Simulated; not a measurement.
**CH$_{3}$NSi: single-point calculation**

CH$_{3}$NSi, computed with RHF-CCSD(T), frozen core/def2-TZVPP.

The geometry comes from this level: PBE0-D4/def2-TZVP.

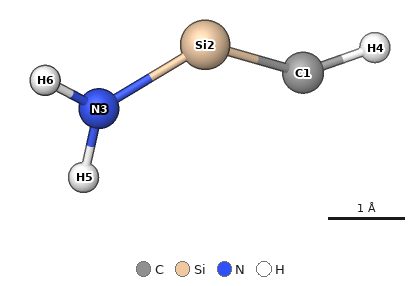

Fig. 1: The input geometry (ball-and-stick view, seen at a tilt; atoms are numbered from 1 in the order of the input).

### The input
```yaml
crystal:
  periodic: [false, false, false]
  atoms:
    - {symbol: C, position_ang: [-1.146809, -0.989512, 0.202940]}
    - {symbol: Si, position_ang: [0.320650, -0.526407, 0.785745]}
    - {symbol: N, position_ang: [1.336270, 0.768734, 0.399401]}
    - {symbol: H, position_ang: [-1.943609, -1.712696, 0.270855]}
    - {symbol: H, position_ang: [1.118160, 1.457174, -0.300712]}
    - {symbol: H, position_ang: [2.220252, 0.911434, 0.852810]}
basis:
  gaussian: {orbitals: def2-TZVPP}
correlation: {method: ccsd_t}
```

Run as:
```bash
dft run in.yaml --threads 2 --pin off --events-out ev --progress --plain --max-ram 4352MiB
```

### Log
```
Functional definition: HF
  name "HF"
  cite "Fock, Z. Phys. 61, 126 (1930) doi:10.1007/BF01340294"
  parent pbe
  exchange = exact_x
  correlation = 0
860 factors; integrals over basis functions are off by at most 1.1e-3 eV
mean field evaluation 1: about -10414.7760 eV, gradient 4.1e1 eV
mean field evaluation 2: about -10414.7793 eV, gradient 4.1e1 eV
mean field evaluation 4: about -10419.2093 eV, gradient 5.4e0 eV
mean field evaluation 8: about -10419.4420 eV, gradient 2.9e-1 eV
mean field evaluation 16: about -10414.7746 eV, gradient 4.1e1 eV
mean field evaluation 32: about -10404.4628 eV, gradient 2.4e1 eV
mean field evaluation 64: about -10416.2548 eV, gradient 1.1e-2 eV
mean field -10419.44350691 eV, -382.9074863264 hartree, gradient 2.7e-6 eV, S^2 0.000000; 2 other end points of the search recorded, 0 dependent functions left out; unrestricted orbitals would lower it
determinant -10419.44350691 eV, -382.9074863264 hartree, with singles and doubles -10433.42394554 eV, -383.4212579700 hartree
determinant -10416.25479670 eV, -382.7903033875 hartree, with singles and doubles -10429.52970647 eV, -383.2781473237 hartree
7 core orbitals not correlated: weight in the atoms' cores, before any rotation towards them, 1.000 or more for the frozen orbitals, at most 0.000 for the correlated occupied ones
reference -10419.44350691 eV, -382.9074863264 hartree; 8, 8 occupied and 131, 131 virtual orbitals, 860 factors
second order -13.04703946 eV of doubles, -0.00000000 eV of singles
cycle   1  -13.80249884 eV  change   -7.5e-1 eV  update   2.7e-2
cycle   2  -13.83967496 eV  change   -3.7e-2 eV  update   6.9e-3
cycle   3  -13.83549553 eV  change    4.2e-3 eV  update   3.5e-3
cycle   4  -13.83808130 eV  change   -2.6e-3 eV  update   1.7e-3
cycle   5  -13.83895977 eV  change   -8.8e-4 eV  update   9.4e-4
cycle   6  -13.84000986 eV  change   -1.1e-3 eV  update   3.5e-4
cycle   7  -13.84026270 eV  change   -2.5e-4 eV  update   1.3e-4
cycle   8  -13.84040642 eV  change   -1.4e-4 eV  update   4.4e-5
cycle   9  -13.84042390 eV  change   -1.7e-5 eV  update   1.9e-5
cycle  10  -13.84042868 eV  change   -4.8e-6 eV  update   6.3e-6
```

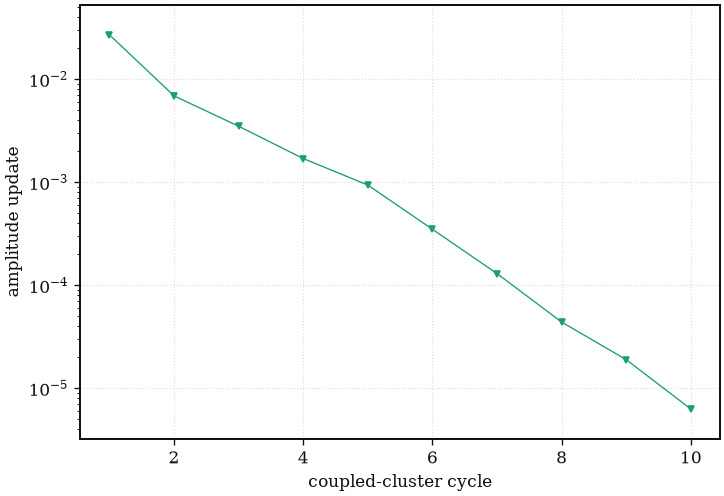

Fig. 2: Convergence of the coupled-cluster equations: amplitude update against the coupled-cluster cycle. The residual falls at every step.

```
perturbative correction -0.77795983 eV, -0.0285894964 hartree
Total energy: -10434.06189541 eV, -383.4447021953 hartree
```

### Key numbers

| quantity | value |
| --- | --- |
| outcome | converged |
| total energy | −10434.0619 eV |
| mean-field energy | −10419.4435 eV |
| CCSD correlation | −13.8404 eV |
| (T) correction | −0.7780 eV |
| T1 diagnostic | 0.039 |
| SCF solution under orbital rotations | stable within restricted orbitals |
| hardware | 2 threads of Arm Neoverse V1, 23 GiB of memory available, shared host |
| wall time | 12 s (CPU time 22 s) |
| peak memory | 0.86 GiB |
